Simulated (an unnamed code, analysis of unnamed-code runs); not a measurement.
# Formation energy and levels of the vacancy V_F (F centre) in LiF (Fm-3m)

Aim: at which Fermi levels does V_F (F centre) in LiF (Fm-3m) change its charge? The model is a cell of 64 host atoms with 1 F taken out.

Program: the unnamed code. Level of theory: place-levels on r2SCAN runs: charge-transition levels and formation energies with image-charge correction and potential alignment at the atomic sites. Results are calculated unless marked as measured.

## Step 1: The starting structure

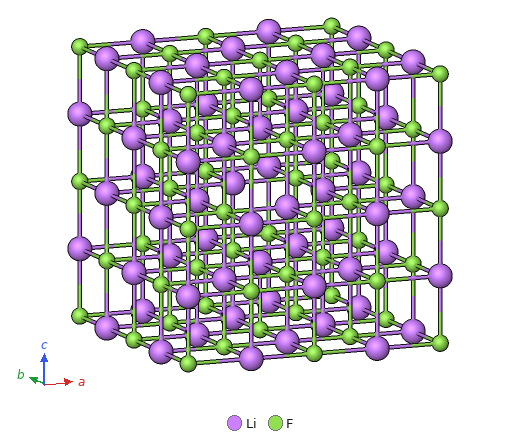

Start, viewed slightly off an axis; lithium purple, fluorine green. Some periodic images of atoms are drawn too.

The cell holds 63 atoms: 32 Li and 31 F. Its edges and angles: a = 7.979 Å, b = 7.979 Å, c = 7.979 Å, α = 90.0°, β = 90.0°, γ = 90.0°. It derives from LiF (space group Fm-3m). Nearest the centre at fractional (0.250, 0.500, 0.500): Li28 at 1.99 Å, Li27 at 1.99 Å, Li25 at 1.99 Å, Li19 at 1.99 Å, Li12 at 1.99 Å, Li56 at 1.99 Å, F31 at 2.82 Å, F29 at 2.82 Å.

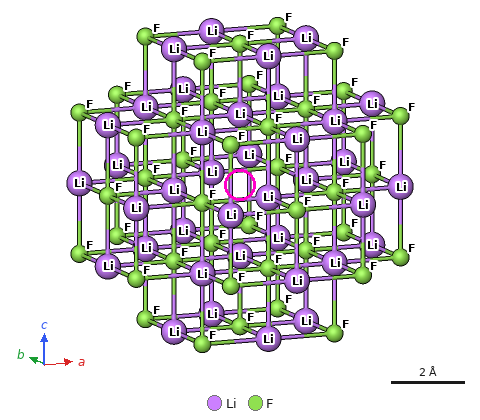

The atoms within 5 Å of the centre. A ring marks the centre wherever it is empty.

The host's dielectric constants go in as inputs: 2.09 for the electrons alone, 9.00 with the ions, computed on the host (DFPT, PBEsol, on the r2SCAN cell), and a cell off the functional's own equilibrium shifts the ionic part.

The cell's shortest repeat is 8.0 Å.

## Step 2: The runs of each charge state

A transition level is the Fermi level at which two charge states cost the same, so each charge needs its own total energy, at its own relaxed structure.

Random displacements of about 0.05 Å break the site symmetry at the start, so that the relaxation can reach a distorted minimum if there is one. Forces are taken at the zone centre alone. The cell holds 1 electron fewer than the neutral one, with a uniform background that keeps it neutral on the whole.

The sampling was tested on the host first: at the k-points planned (1x1x1 Gamma-centred) its energy lies 0.003 eV an atom from the dense-mesh value, under the bound of 0.02 eV set for this test; that bounds the host's error, not the defect's.

One state's input; the others differ in charge, spin, start and seed, and in occupations where the table says so.

qp1.relax_smeared/input.yaml reads:

```yaml
crystal:
  lattice:
    - [7.97926893, 0.0, 0.0]
    - [0.0, 7.97926893, 0.0]
    - [0.0, 0.0, 7.97926893]
  atoms:
    - { symbol: Li, position: [0.0, 0.0, 0.0] }
    - { symbol: Li, position: [0.0, 0.25, 0.25] }
[... 5 atom lines left out ...]
    - { symbol: F, position: [0.25, 0.25, 0.25] }
[... 3 atom lines left out ...]
    - { symbol: Li, position: [0.25, 0.25, 0.5] }
[... 1 atom line left out ...]
    - { symbol: F, position: [0.0, 0.25, 0.5] }
[... 1 atom line left out ...]
    - { symbol: F, position: [0.25, 0.25, 0.75] }
[... 1 atom line left out ...]
    - { symbol: Li, position: [0.0, 0.75, 0.25] }
    - { symbol: Li, position: [0.25, 0.5, 0.25] }
[... 1 atom line left out ...]
    - { symbol: F, position: [0.0, 0.5, 0.25] }
[... 2 atom lines left out ...]
    - { symbol: F, position: [0.25, 0.75, 0.25] }
    - { symbol: Li, position: [0.0, 0.5, 0.5] }
[... 1 atom line left out ...]
    - { symbol: Li, position: [0.25, 0.5, 0.75] }
    - { symbol: Li, position: [0.25, 0.75, 0.5] }
    - { symbol: F, position: [0.0, 0.5, 0.75] }
    - { symbol: F, position: [0.0, 0.75, 0.5] }
    - { symbol: F, position: [0.25, 0.75, 0.75] }
[... 13 atom lines left out ...]
    - { symbol: F, position: [0.5, 0.25, 0.5] }
[... 6 atom lines left out ...]
    - { symbol: F, position: [0.5, 0.5, 0.25] }
[... 3 atom lines left out ...]
    - { symbol: Li, position: [0.5, 0.5, 0.5] }
    - { symbol: Li, position: [0.5, 0.75, 0.75] }
[... 2 atom lines left out ...]
    - { symbol: F, position: [0.5, 0.5, 0.75] }
    - { symbol: F, position: [0.5, 0.75, 0.5] }
[... 1 atom line left out ...]
    - { symbol: F, position: [0.75, 0.75, 0.75] }
  host:
    repeats: [2, 2, 2]
    atoms:
      - { symbol: Li, position: [0.0, 0.0, 0.0] }
      - { symbol: Li, position: [0.0, 0.5, 0.5] }
      # ... 6 more atoms of the perfect host
total_charge: 1
basis:
  ecutwfc: 500
  xc_grid: 2
hamiltonian:
  xc: r2scan
kpoints:
  mp_grid: { grid: [1, 1, 1] }
scf:
  occupations: { method: fermi_dirac, width: 0.01 }
  max_iter: 60
output:
  forces: true
  charged_corrections:
    epsilon: 2.09
    static_epsilon: 9.0
    defect_position: [0.25, 0.5, 0.5]
relax:
  f_tol: 0.01
  max_steps: 80
  random_displacement: { amplitude: 0.05, seed: 202 }
checkpoint:
  write: "../qp1.relax_smeared.run"
  compress: false
  write_wavefunctions: true
  write_every: 100000
```

Started as:

```sh
> dft run input.yaml --threads 4 --pin off --max-ram 14131MiB --backend cpu --events-out ev --progress --plain --runs-dir out
```

The run of this state that the levels use, under r2SCAN:

qp1.point/input.yaml reads:

```yaml
crystal:
  checkpoint: "../qp1.relax_smeared.run"
  host: checkpoint
total_charge: 1
basis:
  ecutwfc: 500
  xc_grid: 2
hamiltonian:
  xc: r2scan
kpoints:
  mp_grid: { grid: [1, 1, 1] }
scf:
  occupations: { method: fermi_dirac, width: 0.01 }
  max_iter: 60
output:
  forces: true
  eigenvalues: true
  charged_corrections:
    epsilon: 2.09
    static_epsilon: 9.0
    defect_position: [0.25, 0.5, 0.5]
  eigenstates: { localisation: true }
  populations: true
  band_densities: [{ bands: [v1, v1] }, { bands: [c1, c1] }]
  write_density: true
  write_potential: true
  volumetric_format: npy
checkpoint:
  read: "../qp1.relax_smeared.run"
  write: "../qp1.point.run"
  compress: false
  write_wavefunctions: false
  write_every: 100000
```

Relaxations under r2SCAN at the zone centre alone; times on 4 threads of Arm Neoverse V2, shared host:

```
charge  moment (μB)  occupations    outcome  steps  largest displacement against the far atoms (Å)  time
     0            1  fermi-dirac  converged      5                                            0.04  65 s
    +1            0  fermi-dirac  converged      7                                            0.18  33 s
    −1            0  fermi-dirac  converged      5                                            0.08  27 s
```

Single points under r2SCAN at the zone centre alone; times on 4 threads of Arm Neoverse V2, shared host:

```
charge  moment (μB)  occupations    outcome   time
     0            1  fermi-dirac  converged   20 s
    +1            0  fermi-dirac  converged  3.7 s
    −1            0  fermi-dirac  converged  3.7 s
```

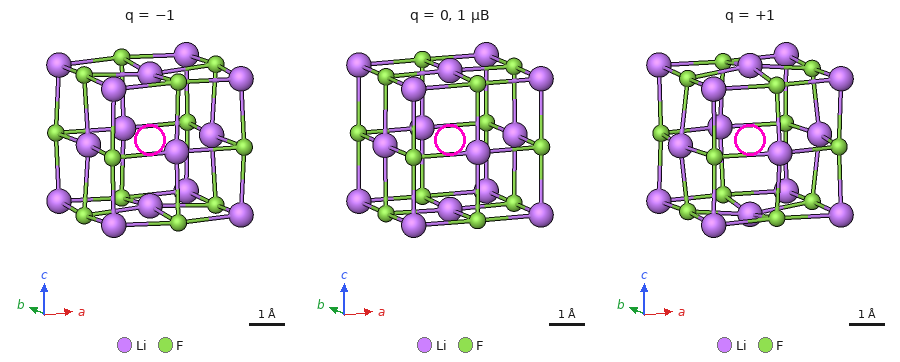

The structures near the centre after relaxation with r2SCAN, by charge. A ring marks the centre wherever it is empty.

Distances (Å) from the ideal centre to the nearest atoms after relaxation with r2SCAN:

```
charge  moment (μB)       1.       2.       3.       4.       5.       6.
    −1            0  Li 1.92  Li 1.92  Li 1.92  Li 1.92  Li 1.92  Li 1.92
     0            1  Li 2.03  Li 2.03  Li 2.04  Li 2.04  Li 2.04  Li 2.04
    +1            0  Li 2.17  Li 2.18  Li 2.18  Li 2.18  Li 2.18  Li 2.18
```

## Step 3: place-levels, r2SCAN

A charged cell interacts with its images and the background, and its potential has another zero than the host's. place-levels removes the first by a point-charge model, screened by the static dielectric constant since the ions have relaxed around the charge, and the second by comparing potentials at atoms far from the defect.

The host is a run of the defect-free crystal in the same cutoffs, grids and k-points, so that basis and sampling errors cancel in part in the differences. The host is run in a cell of 8 atoms on a matching mesh. Its band edges are searched through the zone by a band path, so the gap is smaller than, or equal to, that on the mesh. Chemical potentials are energies per atom of F (F2 molecule), run with the same functional and cutoff.

levels.point.yaml reads:

```yaml
host:
  run: host.point.run
states: [q0_M1.point.run, qp1.point.run, qm1.point.run]
geometry_from:
  q0_M1.point.run: q0_M1.relax_smeared.run
  qp1.point.run: qp1.relax_smeared.run
  qm1.point.run: qm1.relax_smeared.run
chemical_potentials:
  F:
    energy: -806.855705
    dataset: <sha256 of the dataset>
epsilon: 2.09
static_epsilon: 9.0
vertical:
  - { from: qp1.point.run, to: qp1.point_neutral.run }
  - { from: qm1.point.run, to: qm1.point_neutral.run }
```

Started as:

```sh
> dft place-levels levels.point.yaml -- --threads 4 --pin off --max-ram 14131MiB
```

Numbers of over 12 decimals in the logs are rounded to 6 here.

Log:

```text
[... repeated set-up lines and file paths are left out, and long positions are rounded to six places ...]
(+1/0) 6.548 eV above the valence edge, 3.779 eV under the conduction edge
(0/-1) 8.189 eV above the valence edge, 2.137 eV under the conduction edge
formation energy of charge +1: +0.907 eV with the Fermi level at the valence edge
formation energy of charge 0: +7.455 eV with the Fermi level at the valence edge
formation energy of charge -1: +15.645 eV with the Fermi level at the valence edge
vertical +1 to 0: no energy, since no alignment is typed
  the change from vertical[0].from (qp1.point.run) to vertical[0].to (qp1.point_neutral.run): by its potential at epsilon 2.09 it stands at 0.250 0.500 0.499, with an rms radius of about 1.3 Å (0.7 0.7 0.7 Å across the planes of the cell's vectors); [...]
vertical -1 to 0: no energy, since no alignment is typed
  the change from vertical[1].from (qm1.point.run) to vertical[1].to (qm1.point_neutral.run): by its potential at epsilon 2.09 it stands at 0.250 0.500 0.500, with an rms radius of about 1.3 Å (0.7 0.7 0.7 Å across the planes of the cell's vectors); [...]
  edges by r2scan, gap 10.327 eV; the host is sampled to repeats of 7.98 Å
  the defect's cells are sampled to repeats of 7.98 Å, like sampling
  charge +1: -31779.2616 eV with its correction of +0.098 eV, at epsilon 9, aligned at sites: -0.1860 eV, mean over 37 atomic sites at or beyond 3.99 Å from the defect at [0.2500, 0.5000, 0.5000], with +0.000000 for the charge's moments and without +0.000000; [...]
  charge 0: +0.000 eV for its dipole among its images, +0.000 omitted
  charge -1: -31763.3081 eV with its correction of +0.437 eV, at epsilon 9, aligned at sites: -0.1530 eV, mean over 37 atomic sites at or beyond 3.99 Å from the defect at [0.2500, 0.5000, 0.5000], with +0.000000 for the charge's moments and without +0.000000; [...]
  of states[1] (qp1.point.run): its only k-point is the zone centre, where a defect's energies can be off by tenths of an eV or more: see "From the zone centre to a mesh" in the quickstart
  of states[0] (q0_M1.point.run): its only k-point is the zone centre, where a defect's energies can be off by tenths of an eV or more: see "From the zone centre to a mesh" in the quickstart; stability_check_not_made
  of states[2] (qm1.point.run): its only k-point is the zone centre, where a defect's energies can be off by tenths of an eV or more: see "From the zone centre to a mesh" in the quickstart
  of vertical[0].from (qp1.point.run): its only k-point is the zone centre, where a defect's energies can be off by tenths of an eV or more: see "From the zone centre to a mesh" in the quickstart
  of vertical[0].to (qp1.point_neutral.run): its only k-point is the zone centre, where a defect's energies can be off by tenths of an eV or more: see "From the zone centre to a mesh" in the quickstart; stability_check_not_made
  of vertical[1].from (qm1.point.run): its only k-point is the zone centre, where a defect's energies can be off by tenths of an eV or more: see "From the zone centre to a mesh" in the quickstart
  of vertical[1].to (qm1.point_neutral.run): its only k-point is the zone centre, where a defect's energies can be off by tenths of an eV or more: see "From the zone centre to a mesh" in the quickstart; stability_check_not_made
```

Elapsed: 0.29 s, on 4 threads of Arm Neoverse V2, shared host.

Levels between the charges placed, in eV above the valence top:

```
        gap (eV)  (+1/0)  (0/−1)
r2SCAN     10.33    6.55    8.19
```

Corrections by state:

```
charge  moment (μB)  image terms and alignment (eV)  band filling (eV)  ε used  over the lowest of its charge, as the program ranks them, band filling apart (eV)
    +1          0.0                           0.098                  -    9.00                                                                              0.000
     0          1.0                           0.000                  -       -                                                                              0.000
    −1          0.0                           0.437                  -    9.00                                                                              0.000
```

The charged structures listed were also run neutral, and place-levels reads from each pair, by the potential or the spins, how wide the charge is by which they differ; that can be the carrier of either run.

```
charge  rms radius (Å)  spread where it is widest against the cell (Å)  wide from (Å)  reading
    +1             1.3                                            0.74           1.38   narrow
    −1             1.3                                            0.72           1.38   narrow
```

The neutral runs of these pairs need not share the spin of the lowest neutral state, and very wide values only mean spread over the cell.

From the program's caveats on the states, each cut to its opening words:

- charge +1, 0 (1 μB), −1: its only k-point is the zone centre, where a defect's energies can be off by tenths of an eV or more
- charge 0 (1 μB): flagged: stability check not made

The host's formation energy from the elements is -3.172 eV per atom; it sets how far the chemical potentials can move.

Limit set by the element alone; other compounds of these elements are not counted. Chemical potentials from the elements' reference states: F 0.00 eV, Li -6.34 eV. Formation energies (F-rich), with the Fermi level at the valence top and at the conduction bottom (gap 10.33 eV):

```
charge  at valence top (eV)  at conduction bottom (eV)  correction included (eV)
    +1                 0.91                      11.23                      0.10
     0                 7.46                       7.46                      0.00
    −1                15.64                       5.32                      0.44
```

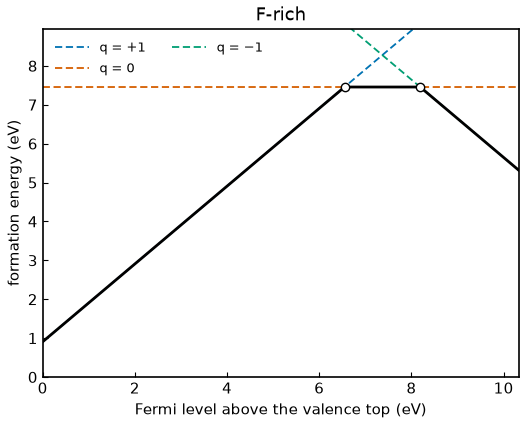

Formation energy against Fermi level; the thick line follows the lowest charge state and circles mark the transition levels.

Limit set by the element alone; other compounds of these elements are not counted. Chemical potentials from the elements' reference states: Li 0.00 eV, F -6.34 eV. Formation energy by charge state (Li-rich; gap 10.33 eV):

```
charge  at valence top (eV)  at conduction bottom (eV)  correction included (eV)
    +1                -5.44                       4.89                      0.10
     0                 1.11                       1.11                      0.00
    −1                 9.30                      -1.03                      0.44
```

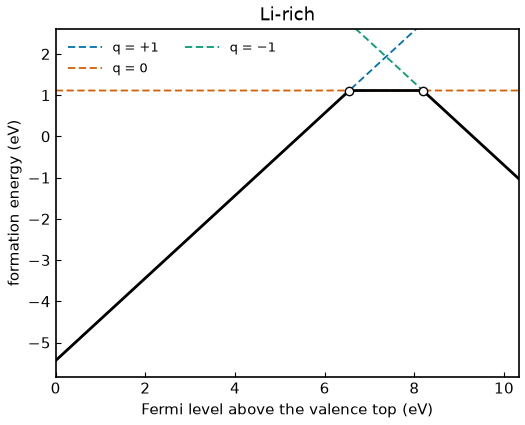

Formation energy against Fermi level; the thick line follows the lowest charge state and circles mark the transition levels.

## Step 4: Another choice

In this try the input is made faulty on purpose, to show what that does.

Another version of the file is tried.

levels.try0.yaml is levels.point.yaml with these lines changed:

```diff
-  F:
-    energy: -806.855705
-    dataset: <sha256 of the dataset>
+  F: -806.855705
```

Started as:

```sh
> dft place-levels levels.try0.yaml -- --threads 4 --pin off --max-ram 14131MiB
```

Log:

```text
Error: YAML parse error: error: line 9 column 3: chemical_potentials.F: expected a mapping of `energy` and `dataset` (the content sha256 that the runs behind the energy print of the element's pseudopotential file), got a number
  --> <input>:9:3
   |
 7 |   qm1.point.run: qm1.relax_smeared.run
 8 | chemical_potentials:
 9 |   F: -806.855705
   |   ^ chemical_potentials.F: expected a mapping of `energy` and `dataset` (the content sha256 that the runs behind the energy print of the element's pseudopotential file), got a number
10 | epsilon: 2.09
11 | static_epsilon: 9.0
   |
```

Run time: 0.01 s. Hardware: 4 threads of Arm Neoverse V2, shared host.

The change: chemical potentials as bare numbers.

The command refused this file.

## Step 5: What came out

```yaml
gap_of_the_host: 10.33 eV (r2SCAN)
level_plus_1_over_0: 6.55 eV above the valence top
level_0_minus_1: 8.19 eV above the valence top
lowest_of_the_charges_placed_just_above_the_valence_top_0p02_ev: +1
lowest_of_the_charges_placed_just_below_the_conduction_bottom_0p02_ev: −1
lowest_formation_energy_at_mid_gap_of_the_charges_run_f_rich: 6.07 eV
lowest_formation_energy_at_mid_gap_of_the_charges_run_li_rich: -0.27 eV
```

What this shows: Of the charges placed (−1, 0 and +1), the lowest changes at 6.55 eV (+1/0) and 8.19 eV (0/−1) above the valence top, in a gap of 10.33 eV. Charges above +1 and below −1 were not placed, so these runs say nothing of levels that involve them. States placed: +1 at 0 μB; 0 at 1 μB; −1 at 0 μB. Other spin states or structures, where not listed, weren't placed. What this leaves open: sampling at the zone centre alone can move energies of charged and open-shell states by tenths of an eV or more in cells of this size; the images are only 8.0 Å apart; r2SCAN makes the gap too small and tends to spread out bound carriers; where a gas molecule sets a chemical potential or the host's formation energy, its binding is uncorrected.

[Logs are printed without paths, hosts, clocks, repeated set-up lines and the standing remarks that a program may print on its own settings, such as how far it seeks lower states.]

[Hosts, paths, dates, database ids (printed as entryN), source tags and the programs' standing remarks are cut or masked in the printed files.]

[Where a table of states has a column of steps, it counts the stored structures, which are thinned; the runs took as many ionic steps or more.]

[A defect's name tells the site on which it was built; relaxed atoms can leave that site.]

[For some hosts the program warned that the k-mesh of the response run may be too coarse for force constants and the static dielectric constant; such warnings are not shown here.]
